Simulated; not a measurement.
**Cu$_{12}$N$_{2}$O: geometry relaxation (part 1 of 3)**

The run: geometry relaxation of Cu$_{12}$N$_{2}$O (slab, 15 atoms in the cell). Method and program: DFT PBE+D3(BJ), scalar-relativistic, plane waves, PAW, no spin polarisation.

The structure derives from an entry of the Crystallography Open Database. The input holds or restrains some coordinates. Forces given for the steps count only the free coordinates. It belongs to a series of runs on one base structure; here: 1 N2O a cell, flat, over a top Cu site. Figures and captions count atoms from 1; the log counts them from 0 in places.

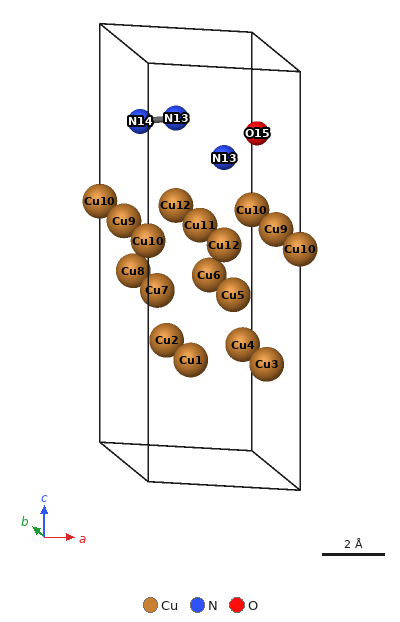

**Figure 1.** The starting structure (ball-and-stick view of the cell of the calculation, with the vacuum cut short, seen slightly off an axis; bonded neighbours outside the cell are drawn too; atoms are numbered from 1 in the order of the input). An atom can appear more than once, as a periodic image.

## The input
```yaml
crystal:
  lattice:
    - [5.0393684365, 0.0, 0.0]
    - [-2.5196842183, 4.3642210851, 0.0]
    - [0.0, 0.0, 22.1146270985]
  atoms:
    - { symbol: Cu, position: [0.3333333333, 0.1666666667, 0.3617515215] }
    - { symbol: Cu, position: [0.3333333333, 0.6666666667, 0.3617515215] }
    - { symbol: Cu, position: [0.8333333333, 0.1666666667, 0.3617515215] }
    - { symbol: Cu, position: [0.8333333333, 0.6666666667, 0.3617515215] }
    - { symbol: Cu, position: [0.6666666667, 0.3333333333, 0.455436185] }
    - { symbol: Cu, position: [0.6666666667, 0.8333333333, 0.455436185] }
    - { symbol: Cu, position: [0.1666666667, 0.3333333333, 0.455436185] }
    - { symbol: Cu, position: [0.1666666667, 0.8333333333, 0.455436185] }
    - { symbol: Cu, position: [0.0, 0.5, 0.5491189584] }
    - { symbol: Cu, position: [0.0, 0.0, 0.5491189584] }
    - { symbol: Cu, position: [0.5, 0.5, 0.5491189584] }
    - { symbol: Cu, position: [0.5, 0.0, 0.5491189584] }
    - { symbol: "N", position: [0.5, 0.0, 0.6820626426] }
    - { symbol: "N", position: [0.218268366, -0.1468509029, 0.6820626426] }
    - { symbol: O, position: [-0.058443954, -0.2910962353, 0.6820626426] }
basis:
  ecutwfc: 420
kpoints:
  mp_grid: { grid: [4, 4, 1] }
hamiltonian:
  xc: pbe
  dispersion: d3bj
scf:
  occupations: { method: gaussian, width: 0.1 }
output:
  forces: true
  eigenvalues: true
  write_density: true
  write_potential: true
  elf: true
  volumetric_format: npy
relax:
  adjacent_minimum: "off"
  f_tol: 0.04
  max_steps: 100
  constraints: [{ sites: [0, 1, 2, 3] }]
efield:
  axis: 3
  dipole_correction: true
  ramp_width: 0.04
```

Command:
```bash
dft run input.yaml --threads 4 --pin off --max-ram 10240MiB --backend cpu --events-out ev --progress --plain --runs-dir out
```

## Log
```
Engine: dft, x86_64-unknown-linux-gnu
Pseudopotentials: kind: paw
Pseudopotential: Cu, paw, valence charge 19, recommended cutoff 420 eV (normal), Cu.paw
Pseudopotential: N, paw, valence charge 5, recommended cutoff 420 eV (normal), N.paw
Pseudopotential: O, paw, valence charge 6, recommended cutoff 420 eV (normal), O.paw
Functional definition: PBE
  parameter kappa = 0.804
  parameter beta = 0.06672455060314922
  exchange = pbe_x(kappa = kappa, mu = beta*pi^2/3)
  correlation = pbe_c(beta = beta)
Crystal: 15 atoms, lattice volume = 486.365 Å³
Basis set: ecut = 420 eV, 9583 PW (Γ), exchange–correlation on 72×72×300 points (8 copies of the dense FFT grid, shifted against one another)
Bands: 147, of which v1, the nominal top of the filled ones, is band 122 counted from 1 (121 counted from 0)
Symmetry: 1 space group operations
Space group: P1 (ITA 1), of the structure as read, at distance tolerance 7.9e-5 Å
k-points: 10 of 16 (time reversal used)
Non-local potential: Cu, projectors of the file, l = 0: 3, l = 1: 2, l = 2: 3, l = 3: 1
Non-local potential: N, projectors of the file, l = 0: 2, l = 1: 2, l = 2: 1
Non-local potential: O, projectors of the file, l = 0: 2, l = 1: 2, l = 2: 1
PAW form: soft (Blöchl's): semilocal exchange-correlation on the pseudo side does not see the compensation charge
PAW one-centre angular grid: Cu, 590 points (default); XC on 64 Gauss nodes
PAW one-centre angular grid: N, 110 points (default); XC on 64 Gauss nodes
PAW one-centre angular grid: O, 110 points (default); XC on 64 Gauss nodes
Initial density: superposition of atomic densities (neutral atoms: chi_scale 0, normalization atom), corrected by the library's trained network
Initial wavefunctions: pseudopotential atomic-orbital guess
Functional: x = pbe(κ = 0.804, μ = 0.2195149727645171), c = pbe(β = 0.06672455060314922)
SCF iter   1: F=—  HF=-80835.601593 eV  |F-HF|=—  |Δ(HF+E_count)|=         —  Δρ=3.98e-3  dr2=1.53e-1  ethr=1.77e-3  p=0.018 e·Å  D=6.56e-3 V/Å  ΔV_dip=-0.14 eV  dr2_dipole=7.98e-3  V_vac-E_F(+/−)=4.56/4.71 eV  ⟨swp⟩=6.9  Hψ=6377  notcnv=0  defer=89
efield: sawtooth ramp at fractional position 0.0019 (placed from the atoms, in the widest stretch of the axis that holds none; the zero of the levels goes with the place), width 0.0400; the density the first Hamiltonian is built on has a dipole p = 0.018 e·Å; the dipole correction subtracts the counter field D = 6.56e-3 V/Å, which shifts the + side's vacuum level by -0.14 eV against the − side's; the planar-averaged density in the ramp window peaks in size at 7.2e-5 e/Å³
preconditioner: auto → LDOS  [metal: Δε(μ)=0.003 eV  Ē_g=8.556 eV  σ=0.100 eV  W_gap=0.02  n_scr=94 (ndim 8)  ℏωp=20.5 eV  f_vac=0.600  D(μ)=17.06/eV (n_scr^D=124)  β→1.0]
SCF iter   2: F=—  HF=-80835.624146 eV  |F-HF|=—  |Δ(HF+E_count)|=   2.26e-2  Δρ=7.99e-3  dr2=3.09e-1  ethr=6.26e-5  p=0.032 e·Å  D=1.20e-2 V/Å  ΔV_dip=-0.27 eV  dr2_dipole=2.62e-3  V_vac-E_F(+/−)=4.55/4.81 eV  ⟨swp⟩=3.0  Hψ=2814  notcnv=0  defer=160
SCF iter   3: F=—  HF=-80835.599644 eV  |F-HF|=—  |Δ(HF+E_count)|=   2.45e-2  Δρ=5.13e-3  dr2=1.44e-1  ethr=6.26e-5  p=0.039 e·Å  D=1.46e-2 V/Å  ΔV_dip=-0.32 eV  dr2_dipole=1.84e-3  V_vac-E_F(+/−)=4.46/4.78 eV  ⟨swp⟩=3.0  Hψ=2349  notcnv=0  defer=160
SCF iter   4: F=—  HF=-80835.580355 eV  |F-HF|=—  |Δ(HF+E_count)|=   1.93e-2  Δρ=1.59e-3  dr2=1.36e-2  ethr=5.92e-5  p=0.052 e·Å  D=1.93e-2 V/Å  ΔV_dip=-0.43 eV  dr2_dipole=5.43e-4  V_vac-E_F(+/−)=4.37/4.80 eV  ⟨swp⟩=2.0  Hψ=2499  notcnv=0  defer=145
SCF iter   5: F=—  HF=-80835.578379 eV  |F-HF|=—  |Δ(HF+E_count)|=   1.98e-3  Δρ=6.49e-4  dr2=4.43e-3  ethr=5.57e-6  p=0.055 e·Å  D=2.06e-2 V/Å  ΔV_dip=-0.46 eV  dr2_dipole=2.12e-4  V_vac-E_F(+/−)=4.36/4.82 eV  ⟨swp⟩=2.0  Hψ=2032  notcnv=0  defer=145
SCF iter   6: F=—  HF=-80835.578184 eV  |F-HF|=—  |Δ(HF+E_count)|=   1.95e-4  Δρ=4.06e-4  dr2=1.74e-3  ethr=1.82e-6  p=0.058 e·Å  D=2.16e-2 V/Å  ΔV_dip=-0.48 eV  dr2_dipole=5.96e-5  V_vac-E_F(+/−)=4.35/4.83 eV  ⟨swp⟩=2.0  Hψ=1564  notcnv=0  defer=145
SCF iter   7: F=—  HF=-80835.578229 eV  |F-HF|=—  |Δ(HF+E_count)|=   4.42e-5  Δρ=3.76e-4  dr2=7.44e-4  ethr=7.15e-7  p=0.060 e·Å  D=2.23e-2 V/Å  ΔV_dip=-0.49 eV  dr2_dipole=1.00e-5  V_vac-E_F(+/−)=4.35/4.85 eV  ⟨swp⟩=2.2  Hψ=1844  notcnv=0  defer=146
SCF iter   8: F=—  HF=-80835.578129 eV  |F-HF|=—  |Δ(HF+E_count)|=   9.95e-5  Δρ=1.98e-4  dr2=2.63e-4  ethr=3.05e-7  p=0.060 e·Å  D=2.23e-2 V/Å  ΔV_dip=-0.49 eV  dr2_dipole=2.28e-6  V_vac-E_F(+/−)=4.36/4.86 eV  ⟨swp⟩=2.0  Hψ=2015  notcnv=0  defer=146
SCF iter   9: F=—  HF=-80835.578157 eV  |F-HF|=—  |Δ(HF+E_count)|=   2.73e-5  Δρ=8.96e-5  dr2=5.26e-5  ethr=1.08e-7  p=0.060 e·Å  D=2.25e-2 V/Å  ΔV_dip=-0.50 eV  dr2_dipole=6.57e-9  V_vac-E_F(+/−)=4.36/4.86 eV  ⟨swp⟩=2.0  Hψ=1795  notcnv=0  defer=146
SCF iter  10: F=-80835.578172 eV  HF=-80835.578175 eV  |F-HF|=3.63e-6  |Δ(HF+E_count)|=   1.88e-5  Δρ=6.09e-5  dr2=2.03e-5  ethr=1.64e-8  p=0.060 e·Å  D=2.23e-2 V/Å  ΔV_dip=-0.49 eV  dr2_dipole=1.27e-7  V_vac-E_F(+/−)=4.36/4.86 eV  ⟨swp⟩=23.9  Hψ=16659  notcnv=0
SCF 1 converged in 10 iterations: F = -80835.578172 eV  dr2 = 2.03e-5
  greatest PAW one-centre occupation: 1.000 electrons in one spin orbital (limit 2), on the Cu atom at site 8 (counted from 0), in its partial waves of l = 0
relax step   1: F+E_penalty+E_count = -80835.57817165 eV  Δ(F+E_penalty+E_count) = +0.000e0 eV  max|allowed force component| = 6.145e0 eV/Å  Δτ_max = 0.0000 Å  (10 SCF iters, dr2 threshold 4.00e-5 eV, accepted)
Initial density: handed on by an earlier stage of this run
Initial wavefunctions: those handed on with the density
iter 1 solved again at ethr=8.70e-5 eV; its pass at ethr=3.10e-3 eV (dr2=2.12e-1 eV) is discarded
SCF iter   1: F=—  HF=-80836.019043 eV  |F-HF|=—  |Δ(HF+E_count)|=         —  Δρ=1.11e-2  dr2=2.16e-1  ethr=8.70e-5  p=0.060 e·Å  D=2.23e-2 V/Å  ΔV_dip=-0.49 eV  dr2_dipole=3.89e-3  V_vac-E_F(+/−)=4.37/4.86 eV  ⟨swp⟩=2.0  Hψ=5540  notcnv=0  defer=156
efield: sawtooth ramp at fractional position 0.0019 (handed on by an earlier solve), width 0.0400; the density the first Hamiltonian is built on has a dipole p = 0.060 e·Å; the dipole correction subtracts the counter field D = 2.23e-2 V/Å, which shifts the + side's vacuum level by -0.49 eV against the − side's; the planar-averaged density in the ramp window peaks in size at 1.7e-5 e/Å³
preconditioner: auto → LDOS  [metal: Δε(μ)=0.036 eV  Ē_g=8.749 eV  σ=0.100 eV  W_gap=0.20  n_scr=94 (ndim 8)  ℏωp=20.5 eV  f_vac=0.600  D(μ)=17.90/eV (n_scr^D=138)  β→1.0]
SCF iter   2: F=—  HF=-80836.013664 eV  |F-HF|=—  |Δ(HF+E_count)|=   5.38e-3  Δρ=5.99e-3  dr2=1.37e-1  ethr=8.70e-5  p=0.065 e·Å  D=2.42e-2 V/Å  ΔV_dip=-0.54 eV  dr2_dipole=3.27e-6  V_vac-E_F(+/−)=4.32/4.86 eV  ⟨swp⟩=3.0  Hψ=2794  notcnv=0  defer=156
SCF iter   3: F=—  HF=-80835.987758 eV  |F-HF|=—  |Δ(HF+E_count)|=   2.59e-2  Δρ=3.63e-3  dr2=6.69e-2  ethr=5.61e-5  p=0.061 e·Å  D=2.28e-2 V/Å  ΔV_dip=-0.50 eV  dr2_dipole=3.83e-5  V_vac-E_F(+/−)=4.35/4.85 eV  ⟨swp⟩=3.0  Hψ=2673  notcnv=0  defer=162
SCF iter   4: F=—  HF=-80835.975100 eV  |F-HF|=—  |Δ(HF+E_count)|=   1.27e-2  Δρ=9.68e-4  dr2=3.65e-3  ethr=2.74e-5  p=0.057 e·Å  D=2.12e-2 V/Å  ΔV_dip=-0.47 eV  dr2_dipole=8.60e-6  V_vac-E_F(+/−)=4.39/4.85 eV  ⟨swp⟩=2.0  Hψ=2106  notcnv=0  defer=162
SCF iter   5: F=—  HF=-80835.974391 eV  |F-HF|=—  |Δ(HF+E_count)|=   7.09e-4  Δρ=3.01e-4  dr2=4.77e-4  ethr=1.49e-6  p=0.056 e·Å  D=2.08e-2 V/Å  ΔV_dip=-0.46 eV  dr2_dipole=1.67e-6  V_vac-E_F(+/−)=4.39/4.85 eV  ⟨swp⟩=2.8  Hψ=1936  notcnv=0  defer=162
SCF iter   6: F=—  HF=-80835.974369 eV  |F-HF|=—  |Δ(HF+E_count)|=   2.22e-5  Δρ=1.15e-4  dr2=9.66e-5  ethr=4.10e-8  p=0.055 e·Å  D=2.06e-2 V/Å  ΔV_dip=-0.46 eV  dr2_dipole=5.88e-7  V_vac-E_F(+/−)=4.40/4.85 eV  ⟨swp⟩=21.6  Hψ=14956  notcnv=0
SCF iter   7: F=-80835.974349 eV  HF=-80835.974385 eV  |F-HF|=3.69e-5  |Δ(HF+E_count)|=   1.66e-5  Δρ=9.86e-5  dr2=4.68e-5  ethr=3.96e-8  p=0.054 e·Å  D=2.01e-2 V/Å  ΔV_dip=-0.45 eV  dr2_dipole=5.61e-7  V_vac-E_F(+/−)=4.41/4.85 eV  ⟨swp⟩=16.9  Hψ=14927  notcnv=0
SCF 2 converged in 7 iterations: F = -80835.974349 eV  dr2 = 4.68e-5
  greatest PAW one-centre occupation: 1.000 electrons in one spin orbital (limit 2), on the Cu atom at site 2 (counted from 0), in its partial waves of l = 0
relax step   2: F+E_penalty+E_count = -80835.97434853 eV  Δ(F+E_penalty+E_count) = -3.962e-1 eV  max|allowed force component| = 1.816e0 eV/Å  Δτ_max = 0.1937 Å  (7 SCF iters, dr2 threshold 1.00e-4 eV, accepted)
[... from here on the SCF iterations and repeated set-up lines of each step are left out, up to the last step ...]
SCF 3 converged in 7 iterations: F = -80836.002469 eV  dr2 = 6.39e-5
relax step   3: F+E_penalty+E_count = -80836.00246921 eV  Δ(F+E_penalty+E_count) = -2.812e-2 eV  max|allowed force component| = 6.812e-1 eV/Å  Δτ_max = 0.1936 Å  (7 SCF iters, dr2 threshold 1.00e-4 eV, accepted)
SCF 4 converged in 7 iterations: F = -80836.005793 eV  dr2 = 1.81e-5
relax step   4: F+E_penalty+E_count = -80836.00579301 eV  Δ(F+E_penalty+E_count) = -3.324e-3 eV  max|allowed force component| = 1.025e-1 eV/Å  Δτ_max = 0.0530 Å  (7 SCF iters, dr2 threshold 4.05e-5 eV, accepted)
SCF 5 converged in 10 iterations: F = -80836.006421 eV  dr2 = 6.85e-8
relax step   5: F+E_penalty+E_count = -80836.00642094 eV  Δ(F+E_penalty+E_count) = -6.279e-4 eV  max|allowed force component| = 7.641e-2 eV/Å  Δτ_max = 0.0337 Å  (10 SCF iters, accepted)
SCF 6 converged in 12 iterations: F = -80836.007233 eV  dr2 = 5.22e-8
relax step   6: F+E_penalty+E_count = -80836.00723292 eV  Δ(F+E_penalty+E_count) = -8.120e-4 eV  max|allowed force component| = 1.402e-1 eV/Å  Δτ_max = 0.0594 Å  (12 SCF iters, accepted)
SCF 7 converged in 5 iterations: F = -80836.007489 eV  dr2 = 1.12e-6
relax step   7: F+E_penalty+E_count = -80836.00748905 eV  Δ(F+E_penalty+E_count) = -2.561e-4 eV  max|allowed force component| = 1.033e-1 eV/Å  Δτ_max = 0.0113 Å  (5 SCF iters, dr2 threshold 1.09e-5 eV, accepted)
SCF 8 converged in 7 iterations: F = -80836.008181 eV  dr2 = 2.50e-6
relax step   8: F+E_penalty+E_count = -80836.00818072 eV  Δ(F+E_penalty+E_count) = -6.917e-4 eV  max|allowed force component| = 4.137e-2 eV/Å  Δτ_max = 0.1170 Å  (7 SCF iters, dr2 threshold 5.79e-6 eV, accepted)
SCF 9 converged in 12 iterations: F = -80836.008333 eV  dr2 = 2.58e-8
relax step   9: F+E_penalty+E_count = -80836.00833331 eV  Δ(F+E_penalty+E_count) = -1.526e-4 eV  max|allowed force component| = 1.714e-1 eV/Å  Δτ_max = 0.0687 Å  (12 SCF iters, accepted)
SCF 10 converged in 5 iterations: F = -80836.008638 eV  dr2 = 3.41e-6
relax step  10: F+E_penalty+E_count = -80836.00863784 eV  Δ(F+E_penalty+E_count) = -3.045e-4 eV  max|allowed force component| = 5.290e-3 eV/Å  Δτ_max = 0.0077 Å  (5 SCF iters, dr2 threshold 4.72e-6 eV, accepted)
iter 1 solved again at ethr=1.41e-9 eV; its pass at ethr=3.10e-3 eV (dr2=3.43e-6 eV) is discarded
SCF iter   1: F=—  HF=-80836.008625 eV  |F-HF|=—  |Δ(HF+E_count)|=         —  Δρ=2.37e-5  dr2=3.43e-6  ethr=1.41e-9  p=0.046 e·Å  D=1.72e-2 V/Å  ΔV_dip=-0.38 eV  dr2_dipole=1.81e-7  V_vac-E_F(+/−)=4.48/4.86 eV  ⟨swp⟩=1.0  Hψ=3480  notcnv=0
efield: sawtooth ramp at fractional position 0.0019 (handed on by an earlier solve), width 0.0400; the density the first Hamiltonian is built on has a dipole p = 0.046 e·Å; the dipole correction subtracts the counter field D = 1.72e-2 V/Å, which shifts the + side's vacuum level by -0.38 eV against the − side's; the planar-averaged density in the ramp window peaks in size at 1.6e-5 e/Å³
preconditioner: auto → LDOS  [metal: Δε(μ)=0.036 eV  Ē_g=8.811 eV  σ=0.100 eV  W_gap=0.20  n_scr=94 (ndim 8)  ℏωp=20.5 eV  f_vac=0.601  D(μ)=18.07/eV (n_scr^D=138)  β→1.0]
SCF iter   2: F=—  HF=-80836.008644 eV  |F-HF|=—  |Δ(HF+E_count)|=   1.95e-5  Δρ=6.62e-5  dr2=2.49e-5  ethr=1.41e-9  p=0.046 e·Å  D=1.72e-2 V/Å  ΔV_dip=-0.38 eV  dr2_dipole=2.00e-7  V_vac-E_F(+/−)=4.48/4.86 eV  ⟨swp⟩=3.0  Hψ=2255  notcnv=0
SCF iter   3: F=—  HF=-80836.008640 eV  |F-HF|=—  |Δ(HF+E_count)|=   4.06e-6  Δρ=8.51e-6  dr2=6.84e-7  ethr=1.41e-9  p=0.046 e·Å  D=1.72e-2 V/Å  ΔV_dip=-0.38 eV  dr2_dipole=5.95e-8  V_vac-E_F(+/−)=4.48/4.86 eV  ⟨swp⟩=3.0  Hψ=2245  notcnv=0
SCF iter   4: F=—  HF=-80836.008640 eV  |F-HF|=—  |Δ(HF+E_count)|=   3.40e-8  Δρ=6.32e-6  dr2=3.71e-7  ethr=2.80e-10  p=0.046 e·Å  D=1.72e-2 V/Å  ΔV_dip=-0.38 eV  dr2_dipole=6.85e-8  V_vac-E_F(+/−)=4.48/4.86 eV  ⟨swp⟩=2.7  Hψ=1634  notcnv=0
SCF iter   5: F=—  HF=-80836.008640 eV  |F-HF|=—  |Δ(HF+E_count)|=   1.12e-7  Δρ=2.76e-6  dr2=1.33e-7  ethr=1.52e-10  p=0.046 e·Å  D=1.72e-2 V/Å  ΔV_dip=-0.38 eV  dr2_dipole=3.51e-8  V_vac-E_F(+/−)=4.48/4.86 eV  ⟨swp⟩=2.0  Hψ=1597  notcnv=0
SCF iter   6: F=-80836.008641 eV  HF=-80836.008641 eV  |F-HF|=1.77e-8  |Δ(HF+E_count)|=   1.00e-7  Δρ=1.45e-6  dr2=3.28e-8  ethr=4.10e-11  p=0.046 e·Å  D=1.72e-2 V/Å  ΔV_dip=-0.38 eV  dr2_dipole=6.76e-9  V_vac-E_F(+/−)=4.48/4.86 eV  ⟨swp⟩=13.3  Hψ=9907  notcnv=0
SCF 11 converged in 6 iterations: F = -80836.008641 eV  dr2 = 3.28e-8
relax step  11: F+E_penalty+E_count = -80836.00864056 eV  Δ(F+E_penalty+E_count) = -2.719e-6 eV  max|allowed force component| = 5.074e-3 eV/Å  Δτ_max = 0.0000 Å  (6 SCF iters, accepted)
```

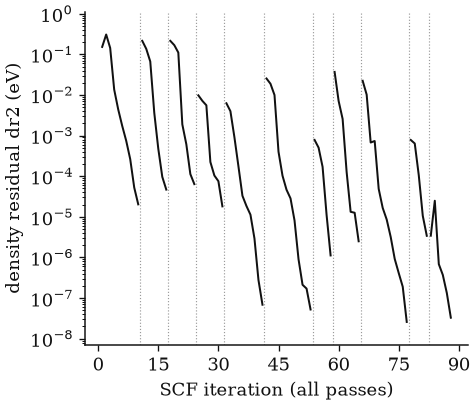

**Figure 2.** Convergence of the self-consistent field: density residual dr2 against the SCF iteration. The dotted lines part the SCF passes of the relaxation: geometry steps, rejected trials and re-solves on a re-selected basis. The 11 passes take 5 to 12 iterations each, 88 in all.

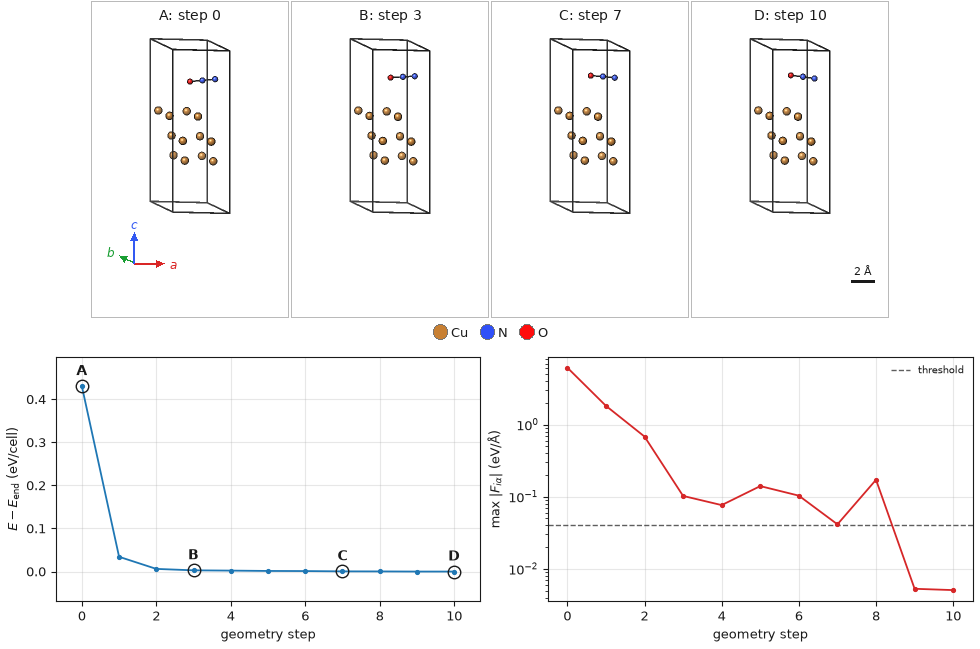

**Figure 3.** Frames of the restrained relaxation (ball-and-stick view of the cell of the calculation, with the vacuum cut short (origin shifted), seen slightly off an axis) above the curves, on which the letters mark them (the first geometry is step 0 here and step 1 in the log).

Timing: the PBE+D3(BJ) relaxation behind this (15 atoms in its input) took 3.6 min of wall time on 4 threads of Intel Xeon Platinum 8259CL (Skylake/Cascade Lake), with a peak memory of 1.9 GiB. The host was shared, and the program was a development build.
